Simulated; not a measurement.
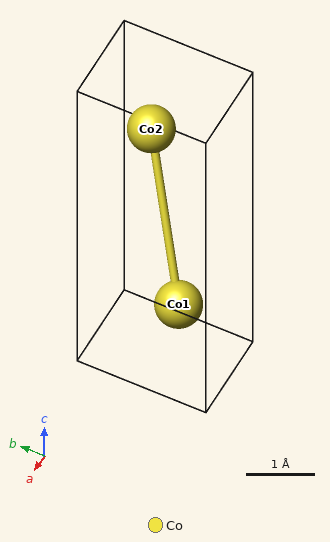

*The structure as given in the input (ball-and-stick view of the cell of the calculation, seen at an oblique angle; atoms are numbered from 1 in the order of the input).*

Near neighbours in the crystal (not all of them lie inside the picture): Co has 12 Co at 2.67 to 2.69 Å.

## Run report: Co, single-point calculation

The run: single-point calculation of Co (P6₃/mmc, 2 atoms in the cell). Method and program: DFT PBE, scalar-relativistic, plane waves, PAW, no spin polarisation.

The structure derives from a Materials Project entry. Figures and captions count atoms from 1; the log counts them from 0 in places.

### Input
```yaml
crystal:
  lattice:
    - [2.6860293366, 0.0, 0.0]
    - [-1.3430146683, 2.3261696408, 0.0]
    - [0.0, 0.0, 4.3443190389]
  atoms:
    - { symbol: Co, position: [0.6666666667, 0.3333333333, 0.25] }
    - { symbol: Co, position: [0.3333333333, 0.6666666667, 0.75] }
basis:
  ecutwfc: 520.0
kpoints:
  mp_grid: { grid: [24, 24, 12] }
hamiltonian:
  xc: pbe
scf:
  occupations: { method: gaussian, width: 0.15 }
  lower_state_search: "off"
output:
  forces: true
  stress: true
  eigenvalues: true
```

Run on 2 threads of Intel Xeon @ 2.50GHz (Skylake/Cascade Lake), 192 GiB of memory available, shared host.

Run as:
```bash
dft run input.yaml --threads 2 --pin off --max-ram 4096MiB --backend cpu --events-out ev --progress --plain --runs-dir out
```

### The program's output
```
Engine: dft, x86_64-unknown-linux-gnu
Pseudopotentials: kind: paw
Pseudopotential: Co, paw, valence charge 17, recommended cutoff 420 eV (normal), Co.paw
Functional definition: PBE
  parameter kappa = 0.804
  parameter beta = 0.06672455060314922
  exchange = pbe_x(kappa = kappa, mu = beta*pi^2/3)
  correlation = pbe_c(beta = beta)
Crystal: 2 atoms, lattice volume = 27.144 Å³
Basis set: ecut = 520 eV, 713 PW (Γ), exchange–correlation on 40×40×72 points (8 copies of the dense FFT grid, shifted against one another)
Bands: 21, of which v1, the nominal top of the filled ones, is band 17 counted from 1 (16 counted from 0)
Symmetry: 24 space group operations
Space group: P63/mmc (ITA 194), of the structure as read, at distance tolerance 3.0e-5 Å
k-points: 427 of 6912
Non-local potential: Co, projectors of the file, l = 0: 3, l = 1: 2, l = 2: 3, l = 3: 1
PAW form: soft (Blöchl's): semilocal exchange-correlation on the pseudo side does not see the compensation charge
PAW one-centre angular grid: Co, 590 points (default); XC on 64 Gauss nodes
Initial density: superposition of atomic densities (neutral atoms: chi_scale 0, normalization atom), corrected by the library's trained network
Initial wavefunctions: pseudopotential atomic-orbital guess
Functional: x = pbe(κ = 0.804, μ = 0.2195149727645171), c = pbe(β = 0.06672455060314922)
SCF iter   1: F=—  HF=-10250.957906 eV  |F-HF|=—  |Δ(HF+E_count)|=         —  Δρ=3.69e-3  dr2=7.87e-4  ethr=1.77e-3  ⟨swp⟩=4.3  Hψ=32942  notcnv=0
preconditioner: auto → none  [metal: Δε(μ)=0.002 eV  Ē_g=4.654 eV  σ=0.150 eV  W_gap=0.01  n_scr=8 (ndim 8)  ℏωp=30.2 eV  f_vac=0.000  D(μ)=8.47/eV (n_scr^D=196)  sad-step TF]
SCF iter   2: F=—  HF=-10250.958519 eV  |F-HF|=—  |Δ(HF+E_count)|=   6.13e-4  Δρ=1.82e-3  dr2=1.77e-4  ethr=2.32e-6  ⟨swp⟩=2.3  Hψ=20086  notcnv=0
SCF iter   3: F=—  HF=-10250.958686 eV  |F-HF|=—  |Δ(HF+E_count)|=   1.66e-4  Δρ=7.77e-4  dr2=4.20e-5  ethr=5.22e-7  ⟨swp⟩=2.6  Hψ=12344  notcnv=0
SCF iter   4: F=—  HF=-10250.958692 eV  |F-HF|=—  |Δ(HF+E_count)|=   6.14e-6  Δρ=1.83e-4  dr2=1.85e-6  ethr=1.24e-7  ⟨swp⟩=2.2  Hψ=11085  notcnv=0
SCF iter   5: F=—  HF=-10250.958692 eV  |F-HF|=—  |Δ(HF+E_count)|=   4.50e-7  Δρ=4.53e-5  dr2=1.21e-7  ethr=5.45e-9  ⟨swp⟩=1.5  Hψ=12024  notcnv=0
SCF iter   6: F=-10250.958693 eV  HF=-10250.958693 eV  |F-HF|=1.75e-10  |Δ(HF+E_count)|=   1.31e-7  Δρ=4.96e-6  dr2=1.59e-9  ethr=2.94e-10  ⟨swp⟩=4.3  Hψ=34961  notcnv=0
SCF 1 converged in 6 iterations: F = -10250.958693 eV  dr2 = 1.59e-9
  greatest PAW one-centre occupation: 1.000 electrons in one spin orbital (limit 2), on the Co atom at site 1 (counted from 0), in its partial waves of l = 1
SCF converged after 6 iterations
Free energy (F): -10250.958693 eV
Harris-Foulkes:  -10250.958693 eV  (|F-HF|=1.75e-10)
Internal energy: -10250.863234 eV  (E = F + TS)
E sigma→0 (E₀):  -10250.910963 eV
Entropy (-TS):   -0.095459 eV (-47.729 meV/atom)
Fermi energy:    13.946603 eV
--- Per-component energies (eV) ---
  E_band       = -631.267519
  E_kinetic    = 896.515178
  E_local      = -6295.028642  (includes V_loc(G=0)·N_el)
  E_nonlocal   = 910.951749
  E_hartree    = 2618.383339
  E_xc         = -313.204793
  E_vxc        = -403.823093  (∫ρ·V_xc dr)
  E_paw        = -3029.801802  (= ΣΔE_a)
  E_vpaw       = -976.651693  (= ΣTr[D̂ρ^β])
  E_aug_tail   = 0.000064  (compensation charges beyond the density's cutoff)
  E_ewald      = -5038.678327
  E_smearing   = -0.095459  (= −TS)
  E_closure    = 0.000000  (closes the sum)
  Σ components = -10250.958693   (vs F -10250.958693, Δ=0.00e0)
--- Forces (eV/Å), atoms counted from 1 ---
  atom   1  Co     0.00000000     0.00000000     0.00000000
  atom   2  Co     0.00000000    -0.00000000     0.00000000
  max |Σ_I F_I| component: 2.31e-18 eV/Å
--- Stress (GPa, compression-positive) ---
      -35.395255       0.000000       0.000000
       -0.000000     -35.395255       0.000000
        0.000000       0.000000     -36.559351
  P = ⅓ Tr σ = -35.7833 GPa (-357.833 kbar)
--- Band table (eV; the first three rows and the last of 427) ---
  k-point 0: bands = ["-80.7651", "-80.7439", "-44.1144", "-43.9717", "-43.9717", "-43.9640", "-43.9489", "-43.9489", "6.4031", "10.4221", "12.6469", "12.6841", "12.6841", "12.9211", "12.9211", "13.1863", "13.1863", "14.0238", "14.0238", "14.1174", "19.1918"]
  k-point 1: bands = ["-80.7647", "-80.7443", "-44.1118", "-43.9713", "-43.9713", "-43.9666", "-43.9493", "-43.9493", "6.4627", "10.3849", "12.6323", "12.6681", "12.6681", "12.9062", "12.9062", "13.2211", "13.2211", "13.8764", "14.0211", "14.0211", "19.5819"]
  k-point 2: bands = ["-80.7637", "-80.7453", "-44.1044", "-43.9742", "-43.9702", "-43.9702", "-43.9504", "-43.9504", "6.6402", "10.2541", "12.5906", "12.6344", "12.6344", "12.8652", "12.8652", "13.3101", "13.3101", "13.3505", "14.0105", "14.0105", "20.5731"]
  k-point 426: bands = ["-80.7400", "-80.7400", "-44.0733", "-44.0733", "-44.0354", "-44.0354", "-43.9868", "-43.9868", "11.6300", "11.6300", "11.7145", "11.7145", "12.2781", "12.2781", "13.2138", "13.2138", "14.0473", "14.0473", "18.9698", "18.9698", "20.4186"]
```

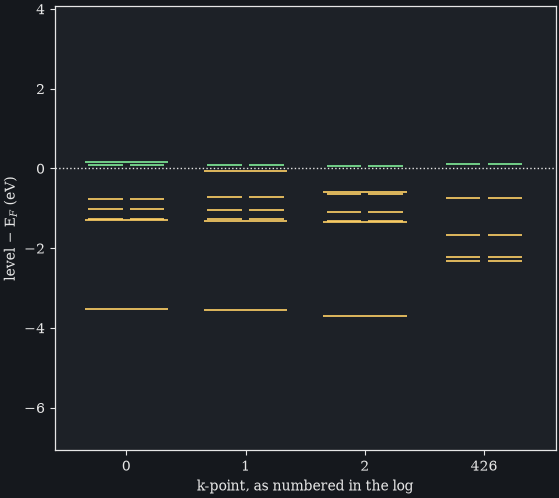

*Kohn–Sham levels near the Fermi level (dotted) at the few k-points that the log prints; levels within 0.02 eV of each other stand side by side.*

The system is metallic on the full mesh.

### Results in brief

- outcome: converged
- space group (tolerance 0.01 Å): P6₃/mmc (194)
- electrons treated: 34
- free energy: −10250.9587 eV
- Fermi energy: 13.947 eV
- gap on the k-point mesh: none (metallic)
- pressure: −35.78 GPa
- largest force (length of the vector): under 0.001 eV/Å
- wall time: 9.1 s (CPU time 17 s)
- peak memory: 0.58 GiB

The run has no spin polarisation, so a magnetic state may lie lower. The cell is under a tension of 36 GPa at this level, so it is not at its equilibrium volume.
